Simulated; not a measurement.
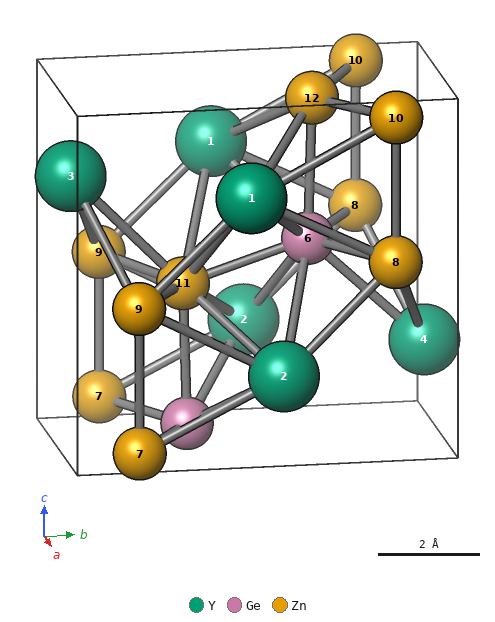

*The input geometry (ball-and-stick view of the cell of the calculation, seen slightly off an axis; atoms are numbered from 1 in the order of the input). An atom can appear more than once, as a periodic image.*

Near neighbours in the periodic cell (some may lie outside the picture): Y has 4 Ge at 3.10 to 3.28 Å and 8 Zn at 3.11 to 3.35 Å; Y has 2 Ge at 3.21 to 3.25 Å and 10 Zn at 3.09 to 3.31 Å; Ge has 6 Y at 3.10 to 3.28 Å and 4 Zn at 2.63 to 2.87 Å; Zn has 2 Ge at 2.63 to 2.87 Å, 6 Y at 3.09 to 3.35 Å and 2 Zn at 2.60 to 2.96 Å; Zn has 6 Y at 3.10 to 3.29 Å and 4 Zn at 2.60 to 2.96 Å.

Geometry relaxation, with input and output: Y2Zn3Ge (part 1 of 3)

Y2Zn3Ge (Pmc2₁, 12 atoms in the cell), computed with DFT PBE, scalar-relativistic, plane waves, PAW, no spin polarisation.

The structure derives from a Materials Project entry. It belongs to a series of runs on one base structure; here: Eu -> Y on all its sites, cell and atoms relaxed. Figures and captions count atoms from 1; the log counts them from 0 in places.

## Input
```yaml
crystal:
  lattice:
    - [4.5009350863, 0.0, 0.0]
    - [0.0, 7.6619442392, 0.0]
    - [0.0, 0.0, 7.3614378252]
  atoms:
    - { symbol: "Y", position: [0.0, 0.4573413588, 0.7495015692] }
    - { symbol: "Y", position: [0.0, 0.5426586412, 0.2495015692] }
    - { symbol: "Y", position: [0.5, 0.0353192712, 0.7523191942] }
    - { symbol: "Y", position: [0.5, 0.9646807288, 0.2523191942] }
    - { symbol: Ge, position: [0.5, 0.3411666557, 0.0493451202] }
    - { symbol: Ge, position: [0.5, 0.6588333443, 0.5493451202] }
    - { symbol: Zn, position: [0.0, 0.1636940849, 0.0533930345] }
    - { symbol: Zn, position: [0.0, 0.8363059151, 0.5533930345] }
    - { symbol: Zn, position: [0.0, 0.1621732873, 0.4558280171] }
    - { symbol: Zn, position: [0.0, 0.8378267127, 0.9558280171] }
    - { symbol: Zn, position: [0.5, 0.3303260843, 0.4396120648] }
    - { symbol: Zn, position: [0.5, 0.6696739157, 0.9396120648] }
basis:
  ecutwfc: 420
kpoints:
  mp_grid: { grid: [8, 4, 4] }
hamiltonian:
  xc: pbe
scf:
  occupations: { method: gaussian, width: 0.05 }
output:
  forces: true
  stress: true
  eigenvalues: true
relax:
  adjacent_minimum: "off"
  f_tol: 0.01
  max_steps: 50
  cell: { stress_tol: 0.1 }
```

Run on 8 threads of Arm Neoverse V2, 24 GiB of memory available, shared host.

Launched with:
```bash
dft run input.yaml --threads 8 --pin off --max-ram 14336MiB --backend cpu --events-out ev --progress --plain --runs-dir out
```

## Output
```
Engine: dft, aarch64-unknown-linux-gnu
Pseudopotentials: kind: paw
Pseudopotential: Y, paw, valence charge 11, recommended cutoff 420 eV (normal), Y.paw
Pseudopotential: Ge, paw, valence charge 14, recommended cutoff 420 eV (normal), Ge.paw
Pseudopotential: Zn, paw, valence charge 12, recommended cutoff 420 eV (normal), Zn.paw
Functional definition: PBE
  parameter kappa = 0.804
  parameter beta = 0.06672455060314922
  exchange = pbe_x(kappa = kappa, mu = beta*pi^2/3)
  correlation = pbe_c(beta = beta)
Crystal: 12 atoms, lattice volume = 253.866 Å³
Basis set: ecut = 420 eV, 4999 PW (Γ), exchange–correlation on 64×108×100 points (8 copies of the dense FFT grid, shifted against one another)
Bands: 87, of which v1, the nominal top of the filled ones, is band 72 counted from 1 (71 counted from 0)
Symmetry: 4 space group operations
Space group: Pmc21 (ITA 26), of the structure as read, at distance tolerance 6.3e-5 Å
k-points: 45 of 128 (time reversal used)
Non-local potential: Y, projectors of the file, l = 0: 3, l = 1: 2, l = 2: 2, l = 3: 1
Non-local potential: Ge, projectors of the file, l = 0: 2, l = 1: 2, l = 2: 3, l = 3: 1
Non-local potential: Zn, projectors of the file, l = 0: 2, l = 1: 2, l = 2: 3, l = 3: 1
PAW form: soft (Blöchl's): semilocal exchange-correlation on the pseudo side does not see the compensation charge
PAW one-centre angular grid: Y, 590 points (default); XC on 64 Gauss nodes
PAW one-centre angular grid: Ge, 590 points (default); XC on 64 Gauss nodes
PAW one-centre angular grid: Zn, 590 points (default); XC on 64 Gauss nodes
Initial density: superposition of atomic densities (neutral atoms: chi_scale 0, normalization atom), corrected by the library's trained network
Initial wavefunctions: pseudopotential atomic-orbital guess
Functional: x = pbe(κ = 0.804, μ = 0.2195149727645171), c = pbe(β = 0.06672455060314922)
SCF iter   1: F=—  HF=-43904.955915 eV  |F-HF|=—  |Δ(HF+E_count)|=         —  Δρ=2.81e-3  dr2=9.79e-2  ethr=1.77e-3  ⟨swp⟩=6.0  Hψ=15892  notcnv=0  defer=11
preconditioner: auto → Kerker (q_TF=auto, 2.482 Å⁻¹)  [metal: Δε(μ)=0.008 eV  Ē_g=13.591 eV  σ=0.050 eV  W_gap=0.09  n_scr=68 (ndim 8)  ℏωp=27.2 eV  f_vac=0.000  D(μ)=9.22/eV (n_scr^D=70)]
SCF iter   2: F=—  HF=-43904.947775 eV  |F-HF|=—  |Δ(HF+E_count)|=   8.14e-3  Δρ=1.81e-3  dr2=3.70e-2  ethr=6.80e-5  ⟨swp⟩=1.2  Hψ=4555  notcnv=0  defer=80
SCF iter   3: F=—  HF=-43904.945213 eV  |F-HF|=—  |Δ(HF+E_count)|=   2.56e-3  Δρ=1.91e-3  dr2=7.60e-3  ethr=2.57e-5  ⟨swp⟩=2.0  Hψ=5562  notcnv=0  defer=80
SCF iter   4: F=—  HF=-43904.941760 eV  |F-HF|=—  |Δ(HF+E_count)|=   3.45e-3  Δρ=3.90e-4  dr2=6.77e-4  ethr=5.28e-6  ⟨swp⟩=2.0  Hψ=5549  notcnv=0  defer=80
SCF iter   5: F=—  HF=-43904.941638 eV  |F-HF|=—  |Δ(HF+E_count)|=   1.22e-4  Δρ=1.45e-4  dr2=9.33e-5  ethr=4.70e-7  ⟨swp⟩=2.0  Hψ=4630  notcnv=0  defer=80
SCF iter   6: F=—  HF=-43904.941599 eV  |F-HF|=—  |Δ(HF+E_count)|=   3.91e-5  Δρ=7.50e-5  dr2=1.27e-5  ethr=6.48e-8  ⟨swp⟩=2.0  Hψ=6685  notcnv=0  defer=105
SCF iter   7: F=—  HF=-43904.941594 eV  |F-HF|=—  |Δ(HF+E_count)|=   4.61e-6  Δρ=4.11e-5  dr2=3.16e-6  ethr=8.84e-9  ⟨swp⟩=2.0  Hψ=6603  notcnv=0  defer=110
SCF iter   8: F=—  HF=-43904.941594 eV  |F-HF|=—  |Δ(HF+E_count)|=   8.41e-7  Δρ=1.52e-5  dr2=6.10e-7  ethr=2.20e-9  ⟨swp⟩=2.0  Hψ=5168  notcnv=0  defer=119
SCF iter   9: F=—  HF=-43904.941594 eV  |F-HF|=—  |Δ(HF+E_count)|=   3.49e-8  Δρ=7.25e-6  dr2=1.43e-7  ethr=4.24e-10  ⟨swp⟩=2.0  Hψ=6620  notcnv=0  defer=119
SCF iter  10: F=-43904.941593 eV  HF=-43904.941593 eV  |F-HF|=1.67e-9  |Δ(HF+E_count)|=   2.56e-8  Δρ=1.63e-6  dr2=9.77e-9  ethr=6.94e-11  ⟨swp⟩=9.4  Hψ=16270  notcnv=0
SCF 1 converged in 10 iterations: F = -43904.941593 eV  dr2 = 9.77e-9
  greatest PAW one-centre occupation: 0.998 electrons in one spin orbital (limit 2), on the Ge atom at site 4 (counted from 0), in its partial waves of l = 2
relax step   1: F+E_penalty+E_count = -43904.94159349 eV  Δ(F+E_penalty+E_count) = +0.000e0 eV  max|allowed force component| = 4.145e-1 eV/Å  Δτ_max = 0.0000 Å  P = -3.877 GPa  Ω = 253.866 Å³  (10 SCF iters, dr2 threshold 1.00e-7 eV, accepted)
Crystal: 12 atoms, lattice volume = 234.342 Å³
Basis set: ecut = 420 eV, 4609 PW (Γ), exchange–correlation on 64×108×100 points (8 copies of the dense FFT grid, shifted against one another)
Initial density: handed on by an earlier stage of this run
Initial wavefunctions: those handed on with the density
iter 1 solved again at ethr=2.31e-4 eV; its pass at ethr=3.10e-3 eV (dr2=3.33e-1 eV) is discarded
SCF iter   1: F=—  HF=-43905.323217 eV  |F-HF|=—  |Δ(HF+E_count)|=         —  Δρ=1.08e-2  dr2=3.34e-1  ethr=2.31e-4  ⟨swp⟩=2.9  Hψ=21405  notcnv=0
preconditioner: auto → Kerker (q_TF=auto, 2.516 Å⁻¹)  [metal: Δε(μ)=0.006 eV  Ē_g=13.630 eV  σ=0.050 eV  W_gap=0.06  n_scr=68 (ndim 8)  ℏωp=28.3 eV  f_vac=0.000  D(μ)=10.40/eV (n_scr^D=86)]
SCF iter   2: F=—  HF=-43905.258821 eV  |F-HF|=—  |Δ(HF+E_count)|=   6.44e-2  Δρ=4.31e-3  dr2=6.28e-2  ethr=2.31e-4  ⟨swp⟩=3.3  Hψ=7156  notcnv=0
SCF iter   3: F=—  HF=-43905.239583 eV  |F-HF|=—  |Δ(HF+E_count)|=   1.92e-2  Δρ=3.23e-3  dr2=3.44e-2  ethr=4.36e-5  ⟨swp⟩=2.0  Hψ=6844  notcnv=0  defer=304
SCF iter   4: F=—  HF=-43905.230357 eV  |F-HF|=—  |Δ(HF+E_count)|=   9.23e-3  Δρ=9.13e-4  dr2=1.60e-3  ethr=2.39e-5  ⟨swp⟩=2.0  Hψ=5893  notcnv=0  defer=304
SCF iter   5: F=—  HF=-43905.230883 eV  |F-HF|=—  |Δ(HF+E_count)|=   5.26e-4  Δρ=4.67e-4  dr2=3.63e-4  ethr=1.11e-6  ⟨swp⟩=2.0  Hψ=6615  notcnv=0  defer=304
SCF iter   6: F=—  HF=-43905.230684 eV  |F-HF|=—  |Δ(HF+E_count)|=   1.99e-4  Δρ=1.80e-4  dr2=6.80e-5  ethr=2.52e-7  ⟨swp⟩=2.0  Hψ=6579  notcnv=0  defer=304
SCF iter   7: F=—  HF=-43905.230670 eV  |F-HF|=—  |Δ(HF+E_count)|=   1.35e-5  Δρ=9.13e-5  dr2=1.70e-5  ethr=4.72e-8  ⟨swp⟩=2.0  Hψ=5512  notcnv=0  defer=307
SCF iter   8: F=—  HF=-43905.230671 eV  |F-HF|=—  |Δ(HF+E_count)|=   1.46e-6  Δρ=3.90e-5  dr2=3.52e-6  ethr=1.18e-8  ⟨swp⟩=2.0  Hψ=6359  notcnv=0  defer=307
SCF iter   9: F=-43905.230671 eV  HF=-43905.230672 eV  |F-HF|=1.03e-7  |Δ(HF+E_count)|=   6.46e-8  Δρ=8.55e-6  dr2=2.54e-7  ethr=8.33e-10  ⟨swp⟩=11.5  Hψ=22238  notcnv=0
SCF 2 converged in 9 iterations: F = -43905.230671 eV  dr2 = 2.54e-7
  greatest PAW one-centre occupation: 0.998 electrons in one spin orbital (limit 2), on the Ge atom at site 5 (counted from 0), in its partial waves of l = 2
relax step   2: F+E_penalty+E_count = -43905.23067141 eV  Δ(F+E_penalty+E_count) = -2.891e-1 eV  max|allowed force component| = 2.201e-1 eV/Å  Δτ_max = 0.1215 Å  P = +1.682 GPa  Ω = 234.342 Å³  energy of the carried Pulay correction = +4.754e-3 eV  (9 SCF iters, dr2 threshold 1.20e-6 eV, accepted)
Crystal: 12 atoms, lattice volume = 239.765 Å³
Basis set: ecut = 420 eV, 4677 PW (Γ), exchange–correlation on 64×108×100 points (8 copies of the dense FFT grid, shifted against one another)
iter 1 solved again at ethr=2.70e-5 eV; its pass at ethr=3.10e-3 eV (dr2=3.89e-2 eV) is discarded
SCF iter   1: F=—  HF=-43905.324262 eV  |F-HF|=—  |Δ(HF+E_count)|=         —  Δρ=3.32e-3  dr2=4.00e-2  ethr=2.70e-5  ⟨swp⟩=2.8  Hψ=17202  notcnv=0
preconditioner: auto → Kerker (q_TF=auto, 2.506 Å⁻¹)  [metal: Δε(μ)=0.006 eV  Ē_g=13.807 eV  σ=0.050 eV  W_gap=0.07  n_scr=68 (ndim 8)  ℏωp=28.0 eV  f_vac=0.000  D(μ)=8.51/eV (n_scr^D=68)]
SCF iter   2: F=—  HF=-43905.317272 eV  |F-HF|=—  |Δ(HF+E_count)|=   6.99e-3  Δρ=1.60e-3  dr2=1.05e-2  ethr=2.70e-5  ⟨swp⟩=2.0  Hψ=5735  notcnv=0
SCF iter   3: F=—  HF=-43905.315061 eV  |F-HF|=—  |Δ(HF+E_count)|=   2.21e-3  Δρ=1.19e-3  dr2=4.26e-3  ethr=7.31e-6  ⟨swp⟩=2.0  Hψ=5899  notcnv=0
SCF iter   4: F=—  HF=-43905.313788 eV  |F-HF|=—  |Δ(HF+E_count)|=   1.27e-3  Δρ=3.04e-4  dr2=2.22e-4  ethr=2.96e-6  ⟨swp⟩=2.0  Hψ=5940  notcnv=0
SCF iter   5: F=—  HF=-43905.313807 eV  |F-HF|=—  |Δ(HF+E_count)|=   1.85e-5  Δρ=1.40e-4  dr2=4.11e-5  ethr=1.54e-7  ⟨swp⟩=2.0  Hψ=6951  notcnv=0
SCF iter   6: F=—  HF=-43905.313784 eV  |F-HF|=—  |Δ(HF+E_count)|=   2.33e-5  Δρ=5.86e-5  dr2=8.45e-6  ethr=2.85e-8  ⟨swp⟩=2.0  Hψ=6914  notcnv=0
SCF iter   7: F=—  HF=-43905.313784 eV  |F-HF|=—  |Δ(HF+E_count)|=   1.58e-7  Δρ=3.55e-5  dr2=2.57e-6  ethr=5.87e-9  ⟨swp⟩=2.0  Hψ=5891  notcnv=0
SCF iter   8: F=-43905.313783 eV  HF=-43905.313783 eV  |F-HF|=4.14e-7  |Δ(HF+E_count)|=   2.29e-7  Δρ=1.77e-5  dr2=7.69e-7  ethr=8.33e-10  ⟨swp⟩=8.7  Hψ=18714  notcnv=0
SCF 3 converged in 8 iterations: F = -43905.313783 eV  dr2 = 7.69e-7
relax step   3: F+E_penalty+E_count = -43905.31378287 eV  Δ(F+E_penalty+E_count) = -8.311e-2 eV  max|allowed force component| = 1.868e-1 eV/Å  Δτ_max = 0.0436 Å  P = +0.066 GPa  Ω = 239.765 Å³  energy of the carried Pulay correction = +3.396e-3 eV  (8 SCF iters, dr2 threshold 1.20e-6 eV, accepted)
Crystal: 12 atoms, lattice volume = 241.200 Å³
Basis set: ecut = 420 eV, 4675 PW (Γ), exchange–correlation on 64×108×100 points (8 copies of the dense FFT grid, shifted against one another)
iter 1 solved again at ethr=1.87e-4 eV; its pass at ethr=3.10e-3 eV (dr2=2.70e-1 eV) is discarded
SCF iter   1: F=—  HF=-43905.489148 eV  |F-HF|=—  |Δ(HF+E_count)|=         —  Δρ=9.00e-3  dr2=2.72e-1  ethr=1.87e-4  ⟨swp⟩=2.9  Hψ=17527  notcnv=0
preconditioner: auto → Kerker (q_TF=auto, 2.504 Å⁻¹)  [metal: Δε(μ)=0.004 eV  Ē_g=13.753 eV  σ=0.050 eV  W_gap=0.05  n_scr=68 (ndim 8)  ℏωp=27.9 eV  f_vac=0.000  D(μ)=4.96/eV (n_scr^D=38)]
SCF iter   2: F=—  HF=-43905.442895 eV  |F-HF|=—  |Δ(HF+E_count)|=   4.63e-2  Δρ=5.10e-3  dr2=1.03e-1  ethr=1.87e-4  ⟨swp⟩=2.0  Hψ=4528  notcnv=0
SCF iter   3: F=—  HF=-43905.427247 eV  |F-HF|=—  |Δ(HF+E_count)|=   1.56e-2  Δρ=2.97e-3  dr2=1.41e-2  ethr=7.13e-5  ⟨swp⟩=2.3  Hψ=6794  notcnv=0
SCF iter   4: F=—  HF=-43905.419525 eV  |F-HF|=—  |Δ(HF+E_count)|=   7.72e-3  Δρ=8.61e-4  dr2=2.10e-3  ethr=9.81e-6  ⟨swp⟩=2.0  Hψ=6631  notcnv=0  defer=47
SCF iter   5: F=—  HF=-43905.419281 eV  |F-HF|=—  |Δ(HF+E_count)|=   2.44e-4  Δρ=2.63e-4  dr2=2.37e-4  ethr=1.46e-6  ⟨swp⟩=2.0  Hψ=6188  notcnv=0  defer=47
SCF iter   6: F=—  HF=-43905.419229 eV  |F-HF|=—  |Δ(HF+E_count)|=   5.11e-5  Δρ=1.41e-4  dr2=4.29e-5  ethr=1.65e-7  ⟨swp⟩=2.0  Hψ=6635  notcnv=0  defer=47
SCF iter   7: F=—  HF=-43905.419217 eV  |F-HF|=—  |Δ(HF+E_count)|=   1.29e-5  Δρ=8.85e-5  dr2=1.19e-5  ethr=2.98e-8  ⟨swp⟩=2.0  Hψ=6633  notcnv=0  defer=47
SCF iter   8: F=—  HF=-43905.419214 eV  |F-HF|=—  |Δ(HF+E_count)|=   2.84e-6  Δρ=3.85e-5  dr2=2.66e-6  ethr=8.26e-9  ⟨swp⟩=2.0  Hψ=6356  notcnv=0  defer=47
SCF iter   9: F=-43905.419213 eV  HF=-43905.419213 eV  |F-HF|=9.47e-9  |Δ(HF+E_count)|=   6.64e-7  Δρ=7.95e-6  dr2=1.91e-7  ethr=8.33e-10  ⟨swp⟩=9.7  Hψ=19500  notcnv=0
SCF 4 converged in 9 iterations: F = -43905.419213 eV  dr2 = 1.91e-7
relax step   4: F+E_penalty+E_count = -43905.41921301 eV  Δ(F+E_penalty+E_count) = -1.054e-1 eV  max|allowed force component| = 2.112e-1 eV/Å  Δτ_max = 0.2000 Å  P = -0.088 GPa  Ω = 241.200 Å³  energy of the carried Pulay correction = +3.041e-3 eV  (9 SCF iters, dr2 threshold 1.20e-6 eV, accepted)
Crystal: 12 atoms, lattice volume = 242.065 Å³
Basis set: ecut = 420 eV, 4731 PW (Γ), exchange–correlation on 64×108×100 points (8 copies of the dense FFT grid, shifted against one another)
iter 1 solved again at ethr=1.84e-4 eV; its pass at ethr=3.10e-3 eV (dr2=2.65e-1 eV) is discarded
SCF iter   1: F=—  HF=-43905.564673 eV  |F-HF|=—  |Δ(HF+E_count)|=         —  Δρ=9.61e-3  dr2=2.67e-1  ethr=1.84e-4  ⟨swp⟩=2.8  Hψ=19086  notcnv=0
preconditioner: auto → Kerker (q_TF=auto, 2.502 Å⁻¹)  [metal: Δε(μ)=0.031 eV  Ē_g=13.760 eV  σ=0.050 eV  W_gap=0.33  n_scr=68 (ndim 8)  ℏωp=27.8 eV  f_vac=0.000  D(μ)=1.62/eV (n_scr^D=4)]
SCF iter   2: F=—  HF=-43905.519182 eV  |F-HF|=—  |Δ(HF+E_count)|=   4.55e-2  Δρ=5.37e-3  dr2=9.76e-2  ethr=1.84e-4  ⟨swp⟩=2.1  Hψ=4533  notcnv=0
SCF iter   3: F=—  HF=-43905.511111 eV  |F-HF|=—  |Δ(HF+E_count)|=   8.07e-3  Δρ=3.95e-3  dr2=2.47e-2  ethr=6.78e-5  ⟨swp⟩=2.8  Hψ=7690  notcnv=0
SCF iter   4: F=—  HF=-43905.497133 eV  |F-HF|=—  |Δ(HF+E_count)|=   1.40e-2  Δρ=8.28e-4  dr2=2.32e-3  ethr=1.72e-5  ⟨swp⟩=2.0  Hψ=6808  notcnv=0  defer=200
SCF iter   5: F=—  HF=-43905.497165 eV  |F-HF|=—  |Δ(HF+E_count)|=   3.17e-5  Δρ=4.20e-4  dr2=4.20e-4  ethr=1.61e-6  ⟨swp⟩=2.0  Hψ=6618  notcnv=0  defer=200
SCF iter   6: F=—  HF=-43905.497023 eV  |F-HF|=—  |Δ(HF+E_count)|=   1.42e-4  Δρ=1.65e-4  dr2=7.51e-5  ethr=2.92e-7  ⟨swp⟩=2.0  Hψ=6582  notcnv=0  defer=200
SCF iter   7: F=—  HF=-43905.497013 eV  |F-HF|=—  |Δ(HF+E_count)|=   9.59e-6  Δρ=1.21e-4  dr2=2.61e-5  ethr=5.22e-8  ⟨swp⟩=2.0  Hψ=6599  notcnv=0  defer=200
SCF iter   8: F=—  HF=-43905.497012 eV  |F-HF|=—  |Δ(HF+E_count)|=   1.05e-6  Δρ=8.36e-5  dr2=1.12e-5  ethr=1.81e-8  ⟨swp⟩=2.0  Hψ=6597  notcnv=0  defer=200
SCF iter   9: F=-43905.497007 eV  HF=-43905.497007 eV  |F-HF|=5.64e-8  |Δ(HF+E_count)|=   5.31e-6  Δρ=1.27e-5  dr2=5.65e-7  ethr=8.33e-10  ⟨swp⟩=9.5  Hψ=23291  notcnv=0
SCF 5 converged in 9 iterations: F = -43905.497007 eV  dr2 = 5.65e-7
relax step   5: F+E_penalty+E_count = -43905.49700699 eV  Δ(F+E_penalty+E_count) = -7.779e-2 eV  max|allowed force component| = 1.537e-1 eV/Å  Δτ_max = 0.1947 Å  P = +0.157 GPa  Ω = 242.065 Å³  energy of the carried Pulay correction = +2.829e-3 eV  (9 SCF iters, dr2 threshold 1.20e-6 eV, accepted)
Crystal: 12 atoms, lattice volume = 242.987 Å³
Basis set: ecut = 420 eV, 4771 PW (Γ), exchange–correlation on 64×108×100 points (8 copies of the dense FFT grid, shifted against one another)
iter 1 solved again at ethr=2.41e-5 eV; its pass at ethr=3.10e-3 eV (dr2=3.47e-2 eV) is discarded
```

Cost: the PBE cell relaxation behind this (12 atoms in its input) needed 2.5 min on 8 threads of Arm Neoverse V2. The machine was shared, and the program was a development build.
